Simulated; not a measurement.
## Predicting a coupling of CuAgO2 from a short series in isotropic strain

One exchange coupling of CuAgO2 was computed for several values of isotropic strain. Fit a simple law to all rows but one, and predict the row left out.

Program: an electronic-structure code. Level of theory: PBEsol with U = 6 eV on Cu d; plane-wave spin-polarised DFT, collinear, PAW, exchange couplings from one run's states; PAW set soft_1. Results are calculated unless marked as measured.

In doubt: couplings from runs with rigid moments are approximate, which bears on exchange couplings and what follows from them.

### 1. Set-up

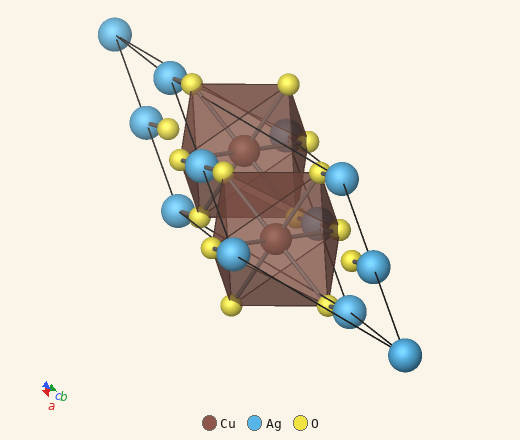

The starting structure, seen slightly off an axis (copper brown, silver blue, oxygen yellow). Bonds to atoms that aren't drawn are left out. Some periodic images of atoms are drawn too.

### 2. The reference run

Contents of input.yaml:

```yaml
crystal:
  lattice:
    - [3.039101, 1.7546257804, 12.3933333334]
    - [0.0, 1.7546257804, 12.3933333334]
    - [1.5195505, -0.8773128902, 12.3933333334]
  atoms:
    - { symbol: Cu, position: [0.75, 0.5, 0.5], spin: 0.7 }
    - { symbol: Cu, position: [0.25, 0.5, 0.5], spin: -0.7 }
    - { symbol: Ag, position: [0.0, 0.0, 0.0] }
    - { symbol: Ag, position: [0.5, 0.0, 0.0] }
    - { symbol: O, position: [0.9444, 0.1112, 0.1112] }
    - { symbol: O, position: [0.4444, 0.1112, 0.1112] }
    - { symbol: O, position: [0.5556, 0.8888, 0.8888] }
    - { symbol: O, position: [0.0556, 0.8888, 0.8888] }
magnetization:
  spin_polarized: true
kpoints:
  mp_grid: { grid: [5, 10, 10] }
  band_path:
    path:
      - [0.0, 0.0, 0.0]
      - [0.5, 0.5, 0.5]
      - [0.5, 0.1700073976, 0.8299926024]
      - [0.1599852048, -0.1700073976, 0.5]
      - [0.5, 0.0, 0.5]
      - [0.0, 0.0, 0.0]
      - [0.0, -0.3350036988, 0.3350036988]
    npoints: 11
hamiltonian:
  xc: pbesol
  hubbard:
    sites: [{ species: Cu, l: d, u_eff: 6.0, starting_ns: occupation_matrices }]
    projectors: ortho-atomic
  pseudopotentials: { kind: paw, paw: { folder: soft_1 }, xc_functional: pbe }
scf:
  occupations: { method: fermi_dirac, width: 0.05 }
  lower_state_search: "off"
output:
  write_bands: true
  eigenstates:
    nscf_kmesh: { grid: [5, 10, 10] }
    top_band: c100
    exchange_couplings: { magnetic: [{ species: Cu }], moments: rigid }
checkpoint:
  read: ground.run
```

Launch:

```bash
$ dft run input.yaml --threads 4 --pin off --max-ram 8192MiB --backend cpu --events-out ev --progress --plain --runs-dir out
```

Numbers of over 12 decimals in the logs are rounded to 6 here.

What it wrote:

```text
[...]
k-point 1 ↑: bands = [... 46 lower, 9.4506, 9.6110, 9.8251, 10.0740, 11.3123, 11.5720, 12.2868, 13.6801, ... 8 higher]
  k-point 2 ↑: bands = [... 46 lower, 8.9201, 9.2940, 9.3470, 10.0480, 10.6651, 11.5102, 12.7444, 13.6914, ... 8 higher]
  k-point 57 ↓: bands = [... 46 lower, 8.7512, 9.3837, 10.0422, 10.2419, 10.9803, 11.5175, 13.4058, 13.4518, ... 8 higher]
Occupation matrices written to <dir>
[key lines of the parts left out:]
SCF converged after 21 iterations
Magnetization: 0.0000 μB (50.0000 up, 50.0000 down)
Free energy (F): -30454.904137 eV
Fermi energy:    10.202530 eV
```

The job ended after 1.9 min (4 threads of Intel Xeon 6975P-C (Granite Rapids), shared host; peak memory 2.2 GiB; 7.5 min of CPU time).

The state is antiferromagnetic, the couplings are taken by the formula for rigid moments, and E = −Σ J_ij e_i·e_j over ordered pairs of unit vectors. The series follows the Cu–Cu pairs at 3.04 Å that are the strongest in this run. The other runs scale the cell and the atoms with it by 1 + ε, without relaxing, and converge the same order anew.

### 3. The series

| strain ε (%) | J (meV) | mean-field temperature (K) | largest moment (μB) | cheapest rotation on the mesh | gap |
| --- | --- | --- | --- | --- | --- |
| -4 | -3.723 | 152 | 0.79 | negative | none |
| -2 | -3.68 | 149 | 0.77 | negative | none |
| -1 | ? | ? | ? | ? | ? |
| 0 | -3.476 | 140 | 0.75 | negative | none |
| +1 | -3.322 | 133 | 0.74 | negative | none |
| +2 | -3.138 | 125 | 0.72 | negative | none |
| +4 | -2.695 | 106 | 0.69 | negative | none |

The cheapest rotation is the lowest energy of a small turn of the moments; a negative one marks a state that is not the lowest by its couplings. Wanted: J at strain ε = -1 %.

### 4. The fit

J is a net of several terms, and no law is assured; as a first guess try a power of the distance, |J| ∝ d^(−n), a straight line of ln|J| against ln(1 + ε): ln|J| = a + b ln(1 + ε), with n = −b.

| x = ln(1 + ε) | y = ln\|J\| | x − x̄ | y − ȳ | fit |
| --- | --- | --- | --- | --- |
| -0.04082 | 1.315 | -0.0421 | 0.115 | 1.365 |
| -0.02020 | 1.303 | -0.0215 | 0.103 | 1.284 |
| 0 | 1.246 | -0.00132 | 0.0461 | 1.205 |
| 0.009950 | 1.201 | 0.00863 | 7.5e-4 | 1.166 |
| 0.01980 | 1.144 | 0.0185 | -0.0562 | 1.127 |
| 0.03922 | 0.9914 | 0.0379 | -0.208 | 1.051 |

With x̄ = 0.001325 and ȳ = 1.200, least squares gives b = Σ(x − x̄)(y − ȳ)/Σ(x − x̄)² = -3.920 and a = ȳ − b x̄ = 1.205. At x = -0.01005 the line gives y = 1.244, so J = -3.47 meV.

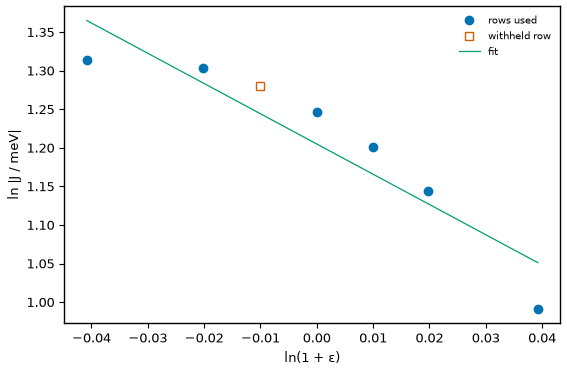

The straight-line fit, with the withheld run beside it.

### 5. Summary of results

- J predicted by the fit: -3.47 meV
- J of the withheld run: -3.60 meV
- mean-field temperature of the withheld run: 145 K
- largest moment of the withheld run: 0.762 μB
- its cheapest rotation and gap: negative, none

The fit predicts -3.47 meV, and the withheld run gave -3.60 meV: a miss of 3.5 %. The line holds the rows used within 7 % of J. No exponent is read from so poor a fit. In 7 of the 7 runs the program gave no Tyablikov temperature (state not lowest). In every row the state is not the lowest by its own couplings, so another order may lie lower. At -4 and -2 another pair is stronger than the one followed. Where the cheapest rotation is negative the state is not the lowest by its own couplings, or nearly so, and the mean-field temperature can be that of another order; the fit is made on J alone. At constrained moments the reference run gives 6.18 meV for these pairs.

What this leaves open: Computed site moments are counted inside spheres whose size follows the cell. Couplings at rigid moments can miss size and sign. Atoms were strained with the cell and not relaxed. Temperatures are mean-field values for classical spins, which lie above the model's own transition. Against total energies, these couplings put the other orders at 4.5 meV («ferro +», self-consistent 1.1), -24 meV («antiferro q=(0,0,1/2) +−», self-consistent 43) and -21 meV («antiferro q=(0,1/2,1/2) +−», self-consistent 54) a magnetic atom above «antiferro q=(1/2,1/2,1/2) +−» (free energies at a smearing of 0.05 eV; pairs out to 11.2 Å, the last 1 Å of which moves the sums by up to 1.7 meV; q in fractions of the reciprocal vectors of the smallest cell). The cell is a database entry; whether it is the phase that this substance takes at low temperature was not checked, so the results belong to this structure alone. The program's own search for lower states was off in the run that this rests on. This state has no gap, for one spin at least. Whether the real crystal is a metal was not checked: correlation or a distortion that this level or cell lacks can open a gap in such compounds, and a U can create order in a metal.

[Logs and program files are shortened in this print: banners, set-up blocks, solver, clock and traceback lines can be left out without a mark of their own.]

[Logs are printed without paths, hosts, clocks, repeated set-up lines and the standing remarks that a program may print on its own settings, such as how far it seeks lower states.]

[Hosts, paths, dates, database ids (printed as entryN), source tags and the programs' standing remarks are cut or masked in the printed files.]

[Where a cell is said to come from a database of computed structures, the database is the Materials Project.]
